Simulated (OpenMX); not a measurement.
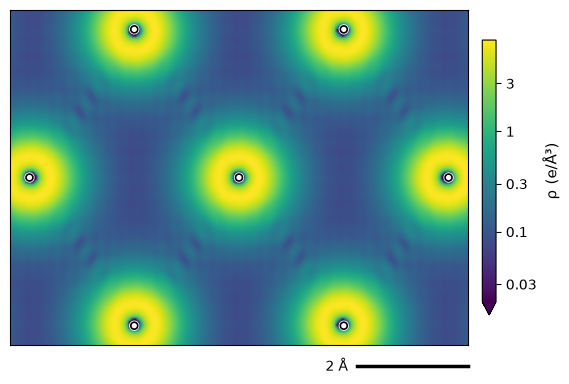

The picture shows: In. Valence charge density (pseudo) on the (110) plane of the conventional cell. Circles mark the nuclei in the plane (In).

Space group Im-3m; a structure from a database of computed crystals, not necessarily the ambient phase; computed pressure about −3 GPa in this cell; spin-polarised.

Method: Kohn-Sham DFT of a periodic cell, LDA-PW92, OpenMX 2013 LDA set (OpenMX).

```yaml
crystal:
  lattice:
    - [3.76505, 0.00000, 0.00000]
    - [0.00000, 3.76505, 0.00000]
    - [0.00000, 0.00000, 3.76505]
  atoms:
    - { symbol: In, position: [0.00000, 0.00000, 0.00000] }
    - { symbol: In, position: [0.50000, 0.50000, 0.50000] }
```

> What does the map show?

Atoms in the plane: In. In–In (3.26 Å): ρ is about 0.17 e/Å³ halfway. Between the atoms the lowest density in this plane is 0.08 e/Å³.

The OpenMX run behind this took 93 s on one thread of Arm Neoverse V1. The host was shared with other jobs.
